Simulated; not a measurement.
# CdAu: how the settings move a relaxation

Question: which choices in the input matter for CdAu?

Computed with an electronic-structure code (reference: DFT, PBEsol, PAW with the program's default frozen-core files, scalar-relativistic; relaxation of cell and atoms, unless a step's input says otherwise).

2 further runs of the same task are left out: 1 that didn't finish, 1 set aside as unsound or not needed.

## (1) The structure to begin with

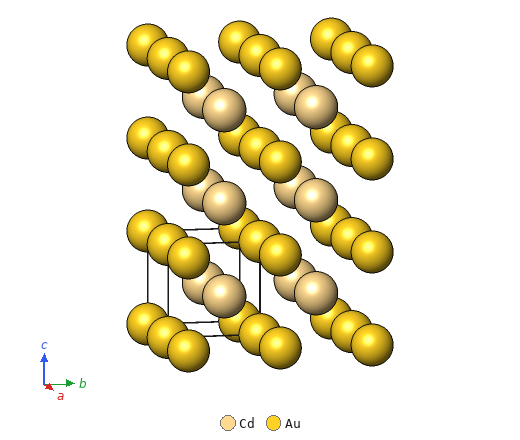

The starting structure, seen slightly off an axis (cadmium orange, gold amber). 2×2×3 cells are drawn. Atoms on the faces are drawn again on the opposite ones.

As a file:

```
Cd Au
1.0
     3.31778    0.00000    0.00000
     0.00000    3.31778    0.00000
     0.00000    0.00000    3.31778
Cd Au
1 1
Direct
  0.50000 0.50000 0.50000
  0.00000 0.00000 0.00000
```

## (2) Reference

The input, input.yaml:

```yaml
crystal:
  lattice:
    - [3.31777975305, 0.0, 0.0]
    - [0.0, 3.31777975305, 0.0]
    - [0.0, 0.0, 3.31777975305]
  atoms:
    - { symbol: Cd, position: [0.5, 0.5, 0.5] }
    - { symbol: Au, position: [0.0, 0.0, 0.0] }
kpoints:
  mp_grid: { grid: [14, 14, 14] }
scf:
  occupations: { method: fermi_dirac, width: 0.1 }
hamiltonian:
  xc: pbesol
  pseudopotentials: { kind: paw }
relax:
  f_tol: 0.002
  max_steps: 80
  cell: { p_target: 5 }
output:
  forces: true
  stress: true
```

On the command line:

```
$ dft run input.yaml --threads 1 --pin off --max-ram 2560MiB --backend cpu --events-out ev --progress --plain --runs-dir out
```

The main lines of its log:

```text
[...]
Basis set: ecut = 420 eV, 739 PW (Γ), exchange–correlation on 48×48×48 points (8 copies of the dense FFT grid, shifted against one another)
[...]
k-points: 120 of 2744
[...]
SCF iter   1: F=—  HF=-21191.533793 eV  |F-HF|=—  |Δ(HF+E_count)|=         —  Δρ=5.13e-3  dr2=6.91e-3  ethr=1.77e-3  ⟨swp⟩=5.5  Hψ=11167  notcnv=0
preconditioner: auto → Kerker (q_TF=auto, 2.758 Å⁻¹)  [metal: Δε(μ)=0.017 eV  Ē_g=12.832 eV  σ=0.100 eV  W_gap=0.04  n_scr=18 (ndim 8)  ℏωp=29.5 eV  f_vac=0.000  D(μ)=0.57/eV (n_scr^D=0)]
SCF iter   2: F=—  HF=-21191.532602 eV  |F-HF|=—  |Δ(HF+E_count)|=   1.19e-3  Δρ=1.86e-3  dr2=8.26e-4  ethr=1.77e-5  ⟨swp⟩=2.3  Hψ=5494  notcnv=0
[...]
relax step   1: F+E_penalty+E_count = -21191.53240423 eV  Δ(F+E_penalty+E_count) = +0.000e0 eV  max|allowed force component| = 1.052e-29 eV/Å  Δτ_max = 0.0000 Å  P = -0.001 GPa  Ω = 36.521 Å³  (6 SCF iters, dr2 threshold 1.00e-7 eV, accepted)
[...]
Basis set: ecut = 420 eV, 619 PW (Γ), exchange–correlation on 48×48×48 points (8 copies of the dense FFT grid, shifted against one another)
[...]
relax step   2: F+E_penalty+E_count = -21191.35057143 eV  Δ(F+E_penalty+E_count) = +1.818e-1 eV  max|allowed force component| = 8.415e-30 eV/Å  Δτ_max = 0.0000 Å  P = +17.444 GPa  Ω = 32.724 Å³  energy of the carried Pulay correction = +1.248e-3 eV  (7 SCF ite
[...]
relax step   3: F+E_penalty+E_count = -21191.51800723 eV  Δ(F+E_penalty+E_count) = +1.440e-2 eV  max|allowed force component| = 7.297e-30 eV/Å  Δτ_max = 0.0000 Å  P = +4.177 GPa  Ω = 35.345 Å³  energy of the carried Pulay correction = +3.723e-4 eV  (9 SCF iter
[...]
Basis set: ecut = 420 eV, 691 PW (Γ), exchange–correlation on 48×48×48 points (8 copies of the dense FFT grid, shifted against one another)
[...]
relax step   4: F+E_penalty+E_count = -21191.51165373 eV  Δ(F+E_penalty+E_count) = +6.354e-3 eV  max|allowed force component| = 1.433e-29 eV/Å  Δτ_max = 0.0000 Å  P = +5.075 GPa  Ω = 35.123 Å³  energy of the carried Pulay correction = +4.442e-4 eV  (5 SCF iter
[...]
relax step   5: F+E_penalty+E_count = -21191.51221506 eV  Δ(F+E_penalty+E_count) = -5.613e-4 eV  max|allowed force component| = 2.156e-29 eV/Å  Δτ_max = 0.0000 Å  P = +5.001 GPa  Ω = 35.141 Å³  energy of the carried Pulay correction = +4.383e-4 eV  (4 SCF iter
[...]
SCF iter   5: F=—  HF=-21191.511744 eV  |F-HF|=—  |Δ(HF+E_count)|=  7.28e-12  Δρ=4.02e-7  dr2=3.34e-11  ethr=1.00e-12  ⟨swp⟩=2.5  Hψ=4502  notcnv=0
SCF iter   6: F=-21191.511744 eV  HF=-21191.511744 eV  |F-HF|=7.28e-12  |Δ(HF+E_count)|=  7.28e-12  Δρ=8.30e-8  dr2=2.71e-12  ethr=1.00e-12  ⟨swp⟩=4.9  Hψ=11094  notcnv=0
[...]
relax step   6: F+E_penalty+E_count = -21191.51174388 eV  Δ(F+E_penalty+E_count) = +4.712e-4 eV  max|allowed force component| = 3.136e-29 eV/Å  Δτ_max = 0.0000 Å  P = +5.007 GPa  Ω = 35.141 Å³  stress off target by 7.13e-3 GPa  SCF on the basis re-selected at 
[...]
SCF converged after 6 iterations
Free energy (F): -21191.511744 eV
[...]
E sigma→0 (E₀):  -21191.502888 eV
[...]
Fermi energy:    19.307455 eV
[...]
  P = ⅓ Tr σ = 5.0071 GPa (50.071 kbar)
--- Relaxed structure (5 steps of the walk, 4 accepted, 1 SCFs on fresh bases) ---
[...]
```

Run time: 40 s. Hardware: 1 thread of Arm Neoverse N1, shared host; peak memory 0.38 GiB.

## (3) Changing settings: chi_scale 0.0, ecutwfc 550 eV

Changes to input.yaml since step 2:

```diff
@@ -12,2 +12,3 @@
   occupations: { method: fermi_dirac, width: 0.1 }
+  initial_density: { chi_scale: 0.0 }
 hamiltonian:
@@ -22 +23,3 @@
   stress: true
+basis:
+  ecutwfc: "550 eV"
```

On the command line:

```
$ dft run input.yaml --threads 1 --pin off --max-ram 2560MiB --backend cpu --events-out ev --progress --plain --runs-dir out
```

The program printed:

```text
Engine: dft
Pseudopotentials: kind: paw
Pseudopotential: Cd, paw, valence charge 20, recommended cutoff 420 eV (normal), Cd.paw
Pseudopotential: Au, paw, valence charge 19, recommended cutoff 420 eV (normal), Au.paw
Functional definition: PBEsol
  exchange = pbesol_x
  correlation = pbesol_c
Crystal: 2 atoms, lattice volume = 36.521 Å³
Basis set: ecut = 550 eV, 1045 PW (Γ), exchange–correlation on 54×54×54 points (8 copies of the dense FFT grid, shifted against one another)
Bands: 24, of which v1, the nominal top of the filled ones, is band 20 counted from 1 (19 counted from 0)
Symmetry: 48 space group operations
Space group: Pm-3m (ITA 221), of the structure as read, at distance tolerance 3.3e-5 Å
k-points: 120 of 2744
Non-local potential: Cd, projectors of the file, l = 0: 3, l = 1: 2, l = 2: 2, l = 3: 1
Non-local potential: Au, projectors of the file, l = 0: 3, l = 1: 2, l = 2: 2, l = 3: 1
PAW form: soft (Blöchl's): semilocal exchange-correlation on the pseudo side does not see the compensation charge
PAW frozen core: Cd, regenerated for the run's functional, and the local potential with it (the file was generated under x = pbe(κ = 0.804, μ = 0.2195149727645171), c = pbe(β = 0.06672455060314922))
PAW frozen core: Au, regenerated for the run's functional, and the local potential with it (the file was generated under x = pbe(κ = 0.804, μ = 0.2195149727645171), c = pbe(β = 0.06672455060314922))
PAW one-centre angular grid: Cd, 590 points (default); XC on 64 Gauss nodes
PAW one-centre angular grid: Au, 590 points (default); XC on 64 Gauss nodes
Initial density: superposition of atomic densities (chi_scale 0, normalization cell)
Initial wavefunctions: pseudopotential atomic-orbital guess
Functional: x = pbesol(κ = 0.804, μ = 0.12345679012345678), c = pbesol(β = 0.046)
SCF iter   1: F=—  HF=-21191.978647 eV  |F-HF|=—  |Δ(HF+E_count)|=         —  Δρ=6.01e-2  dr2=1.50e0  ethr=3.10e-3  ⟨swp⟩=5.5  Hψ=11156  notcnv=0
preconditioner: auto → Kerker (q_TF=auto, 2.758 Å⁻¹)  [metal: Δε(μ)=0.099 eV  Ē_g=12.423 eV  σ=0.100 eV  W_gap=0.24  n_scr=18 (ndim 8)  ℏωp=29.5 eV  f_vac=0.000  D(μ)=0.56/eV (n_scr^D=0)]
SCF iter   2: F=—  HF=-21191.612653 eV  |F-HF|=—  |Δ(HF+E_count)|=   3.66e-1  Δρ=2.63e-2  dr2=2.73e-1  ethr=3.10e-3  ⟨swp⟩=2.1  Hψ=4515  notcnv=0  defer=7
SCF iter   3: F=—  HF=-21191.536979 eV  |F-HF|=—  |Δ(HF+E_count)|=   7.57e-2  Δρ=8.69e-3  dr2=2.33e-2  ethr=6.99e-4  ⟨swp⟩=2.0  Hψ=4167  notcnv=0  defer=7
SCF iter   4: F=—  HF=-21191.534879 eV  |F-HF|=—  |Δ(HF+E_count)|=   2.10e-3  Δρ=1.82e-3  dr2=8.87e-4  ethr=5.97e-5  ⟨swp⟩=2.7  Hψ=5199  notcnv=0  defer=7
SCF iter   5: F=—  HF=-21191.534808 eV  |F-HF|=—  |Δ(HF+E_count)|=   7.11e-5  Δρ=5.76e-4  dr2=9.77e-5  ethr=2.27e-6  ⟨swp⟩=2.0  Hψ=4787  notcnv=0  defer=7
SCF iter   6: F=—  HF=-21191.534779 eV  |F-HF|=—  |Δ(HF+E_count)|=   2.88e-5  Δρ=1.41e-4  dr2=5.52e-6  ethr=2.51e-7  ⟨swp⟩=2.0  Hψ=4736  notcnv=0  defer=7
SCF iter   7: F=—  HF=-21191.534779 eV  |F-HF|=—  |Δ(HF+E_count)|=   9.18e-7  Δρ=2.95e-5  dr2=3.58e-7  ethr=1.42e-8  ⟨swp⟩=3.0  Hψ=5376  notcnv=0  defer=7
SCF iter   8: F=-21191.534779 eV  HF=-21191.534779 eV  |F-HF|=4.09e-9  |Δ(HF+E_count)|=   2.93e-8  Δρ=6.41e-6  dr2=1.34e-8  ethr=2.56e-10  ⟨swp⟩=4.0  Hψ=8844  notcnv=0
SCF 1 converged in 8 iterations: F = -21191.534779 eV  dr2 = 1.34e-8
relax step   1: F+E_penalty+E_count = -21191.53477854 eV  Δ(F+E_penalty+E_count) = +0.000e0 eV  max|allowed force component| = 1.275e-29 eV/Å  Δτ_max = 0.0000 Å  P = -0.010 GPa  Ω = 36.521 Å³  (8 SCF iters, dr2 threshold 1.00e-7 eV, accepted)
Crystal: 2 atoms, lattice volume = 32.717 Å³
Basis set: ecut = 550 eV, 949 PW (Γ), exchange–correlation on 54×54×54 points (8 copies of the dense FFT grid, shifted against one another)
Initial density: handed on by an earlier stage of this run
Initial wavefunctions: those handed on with the density
iter 1 solved again at ethr=6.27e-5 eV; its pass at ethr=3.10e-3 eV (dr2=2.45e-2 eV) is discarded
SCF iter   1: F=—  HF=-21191.359059 eV  |F-HF|=—  |Δ(HF+E_count)|=         —  Δρ=7.92e-3  dr2=2.47e-2  ethr=6.27e-5  ⟨swp⟩=1.0  Hψ=14594  notcnv=0
preconditioner: auto → Kerker (q_TF=auto, 2.809 Å⁻¹)  [metal: Δε(μ)=0.021 eV  Ē_g=13.757 eV  σ=0.100 eV  W_gap=0.05  n_scr=18 (ndim 8)  ℏωp=31.1 eV  f_vac=0.000  D(μ)=0.49/eV (n_scr^D=0)]
SCF iter   2: F=—  HF=-21191.353019 eV  |F-HF|=—  |Δ(HF+E_count)|=   6.04e-3  Δρ=4.06e-3  dr2=5.74e-3  ethr=6.27e-5  ⟨swp⟩=1.3  Hψ=2932  notcnv=0
SCF iter   3: F=—  HF=-21191.351320 eV  |F-HF|=—  |Δ(HF+E_count)|=   1.70e-3  Δρ=1.01e-3  dr2=1.93e-4  ethr=1.47e-5  ⟨swp⟩=2.1  Hψ=3664  notcnv=0
SCF iter   4: F=—  HF=-21191.351333 eV  |F-HF|=—  |Δ(HF+E_count)|=   1.33e-5  Δρ=1.70e-4  dr2=5.36e-6  ethr=4.95e-7  ⟨swp⟩=2.5  Hψ=4623  notcnv=0
SCF iter   5: F=—  HF=-21191.351333 eV  |F-HF|=—  |Δ(HF+E_count)|=   4.47e-7  Δρ=5.15e-5  dr2=5.36e-7  ethr=1.37e-8  ⟨swp⟩=2.5  Hψ=4966  notcnv=0
SCF iter   6: F=-21191.351333 eV  HF=-21191.351333 eV  |F-HF|=2.09e-8  |Δ(HF+E_count)|=   1.10e-7  Δρ=1.42e-5  dr2=5.98e-8  ethr=5.13e-10  ⟨swp⟩=4.0  Hψ=9043  notcnv=0
SCF 2 converged in 6 iterations: F = -21191.351333 eV  dr2 = 5.98e-8
relax step   2: F+E_penalty+E_count = -21191.35133334 eV  Δ(F+E_penalty+E_count) = +1.834e-1 eV  max|allowed force component| = 1.578e-30 eV/Å  Δτ_max = 0.0000 Å  P = +17.472 GPa  Ω = 32.717 Å³  energy of the carried Pulay correction = +1.465e-4 eV  (6 SCF iters, dr2 threshold 2.00e-7 eV, rejected (line search))
Crystal: 2 atoms, lattice volume = 35.343 Å³
Basis set: ecut = 550 eV, 1021 PW (Γ), exchange–correlation on 54×54×54 points (8 copies of the dense FFT grid, shifted against one another)
iter 1 solved again at ethr=3.30e-5 eV; its pass at ethr=3.10e-3 eV (dr2=1.29e-2 eV) is discarded
SCF iter   1: F=—  HF=-21191.524235 eV  |F-HF|=—  |Δ(HF+E_count)|=         —  Δρ=5.55e-3  dr2=1.37e-2  ethr=3.30e-5  ⟨swp⟩=1.0  Hψ=14926  notcnv=0
preconditioner: auto → Kerker (q_TF=auto, 2.773 Å⁻¹)  [metal: Δε(μ)=0.019 eV  Ē_g=13.180 eV  σ=0.100 eV  W_gap=0.05  n_scr=18 (ndim 8)  ℏωp=30.0 eV  f_vac=0.000  D(μ)=0.56/eV (n_scr^D=0)]
SCF iter   2: F=—  HF=-21191.520976 eV  |F-HF|=—  |Δ(HF+E_count)|=   3.26e-3  Δρ=2.88e-3  dr2=3.25e-3  ethr=3.30e-5  ⟨swp⟩=1.3  Hψ=2928  notcnv=0
SCF iter   3: F=—  HF=-21191.520048 eV  |F-HF|=—  |Δ(HF+E_count)|=   9.28e-4  Δρ=7.39e-4  dr2=1.16e-4  ethr=8.35e-6  ⟨swp⟩=2.3  Hψ=3853  notcnv=0
SCF iter   4: F=—  HF=-21191.520055 eV  |F-HF|=—  |Δ(HF+E_count)|=   6.78e-6  Δρ=1.24e-4  dr2=3.42e-6  ethr=2.98e-7  ⟨swp⟩=2.4  Hψ=4515  notcnv=0
SCF iter   5: F=—  HF=-21191.520060 eV  |F-HF|=—  |Δ(HF+E_count)|=   5.75e-6  Δρ=3.91e-5  dr2=3.19e-7  ethr=8.77e-9  ⟨swp⟩=2.4  Hψ=4758  notcnv=0
SCF iter   6: F=—  HF=-21191.520060 eV  |F-HF|=—  |Δ(HF+E_count)|=   5.45e-8  Δρ=1.10e-5  dr2=3.76e-8  ethr=8.19e-10  ⟨swp⟩=2.0  Hψ=4243  notcnv=0
SCF iter   7: F=—  HF=-21191.520060 eV  |F-HF|=—  |Δ(HF+E_count)|=  9.79e-10  Δρ=2.32e-6  dr2=1.50e-9  ethr=9.64e-11  ⟨swp⟩=2.4  Hψ=3953  notcnv=0
SCF iter   8: F=—  HF=-21191.520060 eV  |F-HF|=—  |Δ(HF+E_count)|=  7.28e-11  Δρ=3.89e-7  dr2=5.59e-11  ethr=3.86e-12  ⟨swp⟩=2.4  Hψ=3887  notcnv=0
SCF iter   9: F=-21191.520060 eV  HF=-21191.520060 eV  |F-HF|=0.00e0  |Δ(HF+E_count)|=    0.00e0  Δρ=8.57e-8  dr2=2.03e-12  ethr=1.00e-12  ⟨swp⟩=5.0  Hψ=11740  notcnv=0
SCF 3 converged in 9 iterations: F = -21191.520060 eV  dr2 = 2.03e-12
relax step   3: F+E_penalty+E_count = -21191.52006028 eV  Δ(F+E_penalty+E_count) = +1.472e-2 eV  max|allowed force component| = 1.068e-29 eV/Å  Δτ_max = 0.0000 Å  P = +4.178 GPa  Ω = 35.343 Å³  energy of the carried Pulay correction = +4.369e-5 eV  (9 SCF iters, accepted)
Crystal: 2 atoms, lattice volume = 35.121 Å³
iter 1 solved again at ethr=1.53e-7 eV; its pass at ethr=3.10e-3 eV (dr2=5.96e-5 eV) is discarded
SCF iter   1: F=—  HF=-21191.513676 eV  |F-HF|=—  |Δ(HF+E_count)|=         —  Δρ=4.64e-4  dr2=9.69e-5  ethr=1.53e-7  ⟨swp⟩=2.0  Hψ=14092  notcnv=0
preconditioner: auto → Kerker (q_TF=auto, 2.776 Å⁻¹)  [metal: Δε(μ)=0.068 eV  Ē_g=13.174 eV  σ=0.100 eV  W_gap=0.16  n_scr=18 (ndim 8)  ℏωp=30.0 eV  f_vac=0.000  D(μ)=0.55/eV (n_scr^D=0)]
SCF iter   2: F=—  HF=-21191.513659 eV  |F-HF|=—  |Δ(HF+E_count)|=   1.69e-5  Δρ=2.31e-4  dr2=2.10e-5  ethr=1.53e-7  ⟨swp⟩=2.1  Hψ=3440  notcnv=0
SCF iter   3: F=—  HF=-21191.513652 eV  |F-HF|=—  |Δ(HF+E_count)|=   6.22e-6  Δρ=6.27e-5  dr2=9.97e-7  ethr=5.39e-8  ⟨swp⟩=2.1  Hψ=3429  notcnv=0
SCF iter   4: F=-21191.513652 eV  HF=-21191.513652 eV  |F-HF|=9.44e-9  |Δ(HF+E_count)|=   4.42e-8  Δρ=1.43e-5  dr2=3.82e-8  ethr=5.13e-10  ⟨swp⟩=4.0  Hψ=10371  notcnv=0
SCF 4 converged in 4 iterations: F = -21191.513652 eV  dr2 = 3.82e-8
relax step   4: F+E_penalty+E_count = -21191.51365242 eV  Δ(F+E_penalty+E_count) = +6.408e-3 eV  max|allowed force component| = 8.152e-30 eV/Å  Δτ_max = 0.0000 Å  P = +5.074 GPa  Ω = 35.121 Å³  energy of the carried Pulay correction = +5.210e-5 eV  (4 SCF iters, dr2 threshold 2.00e-7 eV, accepted)
Crystal: 2 atoms, lattice volume = 35.139 Å³
iter 1 solved again at ethr=1.01e-9 eV; its pass at ethr=3.10e-3 eV (dr2=3.95e-7 eV) is discarded
SCF iter   1: F=—  HF=-21191.514207 eV  |F-HF|=—  |Δ(HF+E_count)|=         —  Δρ=4.39e-5  dr2=7.30e-7  ethr=1.01e-9  ⟨swp⟩=2.0  Hψ=14070  notcnv=0
preconditioner: auto → Kerker (q_TF=auto, 2.776 Å⁻¹)  [metal: Δε(μ)=0.065 eV  Ē_g=13.173 eV  σ=0.100 eV  W_gap=0.16  n_scr=18 (ndim 8)  ℏωp=30.0 eV  f_vac=0.000  D(μ)=0.55/eV (n_scr^D=0)]
SCF iter   2: F=—  HF=-21191.514213 eV  |F-HF|=—  |Δ(HF+E_count)|=   6.12e-6  Δρ=1.92e-5  dr2=1.27e-7  ethr=1.01e-9  ⟨swp⟩=2.8  Hψ=4486  notcnv=0
SCF iter   3: F=-21191.514213 eV  HF=-21191.514213 eV  |F-HF|=2.98e-10  |Δ(HF+E_count)|=   3.76e-8  Δρ=4.80e-6  dr2=4.28e-9  ethr=3.54e-11  ⟨swp⟩=3.1  Hψ=11691  notcnv=0
SCF 5 converged in 3 iterations: F = -21191.514213 eV  dr2 = 4.28e-9
relax step   5: F+E_penalty+E_count = -21191.51421325 eV  Δ(F+E_penalty+E_count) = -5.608e-4 eV  max|allowed force component| = 4.523e-29 eV/Å  Δτ_max = 0.0000 Å  P = +5.001 GPa  Ω = 35.139 Å³  energy of the carried Pulay correction = +5.142e-5 eV  (3 SCF iters, dr2 threshold 1.38e-8 eV, accepted)
Initial wavefunctions: pseudopotential atomic-orbital guess (no wavefunctions were taken with the density)
iter 1 solved again at ethr=1.68e-9 eV; its pass at ethr=3.10e-3 eV (dr2=6.54e-7 eV) is discarded
SCF iter   1: F=—  HF=-21191.514149 eV  |F-HF|=—  |Δ(HF+E_count)|=         —  Δρ=2.28e-5  dr2=2.31e-8  ethr=1.68e-9  ⟨swp⟩=4.2  Hψ=20953  notcnv=0
SCF iter   2: F=—  HF=-21191.514155 eV  |F-HF|=—  |Δ(HF+E_count)|=   5.88e-6  Δρ=1.21e-5  dr2=7.32e-9  ethr=5.93e-11  ⟨swp⟩=2.1  Hψ=4996  notcnv=0
SCF iter   3: F=—  HF=-21191.514155 eV  |F-HF|=—  |Δ(HF+E_count)|=   6.31e-9  Δρ=1.14e-6  dr2=1.20e-10  ethr=1.88e-11  ⟨swp⟩=2.0  Hψ=4501  notcnv=0
SCF iter   4: F=-21191.514155 eV  HF=-21191.514155 eV  |F-HF|=7.28e-12  |Δ(HF+E_count)|=  7.28e-11  Δρ=2.93e-7  dr2=1.32e-11  ethr=1.00e-12  ⟨swp⟩=5.0  Hψ=11250  notcnv=0
SCF 6 converged in 4 iterations: F = -21191.514155 eV  dr2 = 1.32e-11
relax step   6: F+E_penalty+E_count = -21191.51415484 eV  Δ(F+E_penalty+E_count) = +5.841e-5 eV  max|allowed force component| = 8.204e-29 eV/Å  Δτ_max = 0.0000 Å  P = +5.003 GPa  Ω = 35.139 Å³  stress off target by 2.69e-3 GPa  SCF on the basis re-selected at this cell (its energy is not comparable with the rows above)  (4 SCF iters)
basis re-selected at this cell: Δ(F+E_penalty+E_count) = +5.841e-5 eV, ΔP = +0.002 GPa vs the last step (what re-selecting the basis moved, of the pressure what is left beyond the Pulay correction that the steps carried, after the strain that the cell walked since its last selection, with what the two solves' SCF thresholds leave and, on support functions, any second-order correction that the steps lacked; it is no measure of the basis error at this ecutwfc). This SCF's stress stands 2.69e-3 GPa from its target on what of the cell is left free (relax.cell.stress_tol is 5.00e-2 GPa) and its largest allowed force component is 8.20e-29 eV/Å (relax.f_tol is 2.00e-3 eV/Å): within both
SCF converged after 4 iterations
Free energy (F): -21191.514155 eV
Harris-Foulkes:  -21191.514155 eV  (|F-HF|=7.28e-12)
Internal energy: -21191.496445 eV  (E = F + TS)
E sigma→0 (E₀):  -21191.505300 eV
Entropy (-TS):   -0.017710 eV (-8.855 meV/atom)
Fermi energy:    19.308042 eV
--- Per-component energies (eV) ---
  E_band       = -542.865289
  E_kinetic    = 1111.807868
  E_local      = -4328.727829  (includes V_loc(G=0)·N_el)
  E_nonlocal   = 112.250758
  E_hartree    = 1980.691022
  E_xc         = -403.926567
  E_vxc        = -498.173244  (∫ρ·V_xc dr)
  E_paw        = -13578.304126  (= ΣΔE_a)
  E_vpaw       = -901.405418  (= ΣTr[D̂ρ^β])
  E_aug_tail   = 0.000474  (compensation charges beyond the density's cutoff)
  E_ewald      = -6085.939483
  E_core_change = 0.651439  (= ΣΔE_core)
  E_smearing   = -0.017710  (= −TS)
  E_closure    = -0.000000  (closes the sum)
  Σ components = -21191.514155   (vs F -21191.514155, Δ=0.00e0)
--- Forces (eV/Å), atoms counted from 1 ---
  atom   1  Cd    -0.00000000    -0.00000000     0.00000000
  atom   2  Au     0.00000000     0.00000000    -0.00000000
  max |Σ_I F_I| component: 1.56e-28 eV/Å
--- Stress (GPa, compression-positive) ---
        5.002687       0.000000      -0.000000
        0.000000       5.002687       0.000000
       -0.000000       0.000000       5.002687
  P = ⅓ Tr σ = 5.0027 GPa (50.027 kbar)
--- Relaxed structure (5 steps of the walk, 4 accepted, 1 SCFs on fresh bases) ---
  F+E_penalty+E_count = -21191.51415484 eV   max|allowed force component| = 8.204e-29 eV/Å   (the final SCF, on the basis selected at the relaxed cell)
  cell:  # Å, volume = 35.1390 Å³
    - [3.275389651464756, 1.9459917146412697e-34, 3.831798118520438e-34]
    - [2.5879683627703477e-34, 3.275389651464756, 2.5679065925163143e-34]
    - [5.115751414778595e-34, 2.5679065925163143e-34, 3.275389651464756]
  atoms:
    - { symbol: Cd, position: [0.49999999999999994, 0.49999999999999994, 0.49999999999999994] }
    - { symbol: Au, position: [-1.6498449365835055e-47, -5.852095443365248e-98, -2.1997932487780073e-48] }
```

Wall time 64 s (1 thread of Arm Neoverse N1, shared host); peak memory 0.4 GiB.

Changing the start and cutoff moves the energy by -1.2 meV/atom. More plane waves (550 against 420 eV) lower the energy, so the reference carries about that much basis error. Cost: 34 SCF cycles against 37, 64 s against 40 s.

## (4) Side by side

```
                             run     ending  energy change  pressure (GPa)  gap (eV)  force (eV/Å)  cycles  time
                       reference  converged              0             5.0      0.00          0.00      37  40 s
1: chi_scale 0.0, ecutwfc 550 eV  converged  -1.2 meV/atom             5.0      0.00          0.00      34  64 s
```

What this shows: Changing the start and cutoff moves the energy by -1.2 meV/atom. Cost: 34 SCF cycles against 37, 64 s against 40 s.
